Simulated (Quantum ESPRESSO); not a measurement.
# The Rh L₃ edge of ZrRh: what the core hole does

ZrRh (space group Pm3̄m, No. 221); a = 3.255 Å. Nearest to the absorbing atom are eight Zr at 2.82 Å and six Rh at 3.25 Å. The Rh L₃ edge was computed with PBEsol in Quantum ESPRESSO's XSpectra, from dipole transitions into the empty bands. Each line is drawn as a Lorentzian of 1.06 eV half width that widens to 1.75 eV at 25 eV.

Both curves are for the same site and scaled to the same mean over the first 20 eV, so a change of the whole doesn't show. Each counts energy from its own Fermi level.

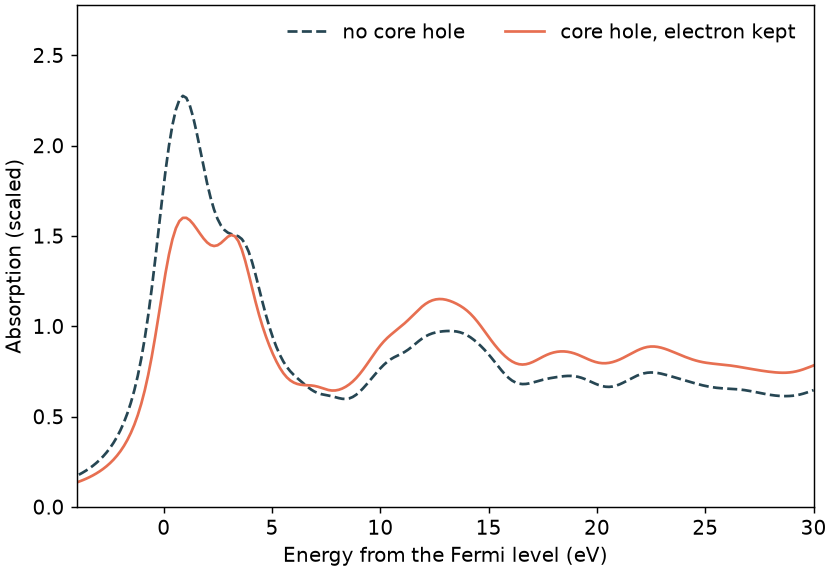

With the hole, the first 6 eV of the scaled curve hold 17 % less weight than without it. Point by point the curves differ by up to 30 % of the greatest height. In a metal the hole can pull levels below the Fermi level, where they fill and no longer absorb. A strong maximum stays near 1.0 eV and shrinks to 70 % of its height. The L₂ edge, which follows at higher energy, isn't included. The cell is small for a core hole: its images are 5.6 Å away.

What the underlying runs cost (PBEsol, ZrRh, cutoff 55 Ry), all on 4 MPI ranks of AMD EPYC 9R45 (Zen 5), shared host:

| program | run | atoms | k-mesh | core hole | wall time |
| --- | --- | --- | --- | --- | --- |
| Quantum ESPRESSO's pw.x | SCF | 2 | 8×8×8 | – | 5 s |
| Quantum ESPRESSO's xspectra.x | absorption spectrum | 2 | 7×7×7 | – | 30 s |
| Quantum ESPRESSO's pw.x | SCF | 8 | 6×6×6 | XCH | 33 s |
| Quantum ESPRESSO's xspectra.x | absorption spectrum | 8 | 5×5×5 | XCH | 3.3 min |

Each time is that of one step. Some steps read the files of earlier runs, which need not all be listed here.

[This study's Quantum ESPRESSO runs used version 7.5.]
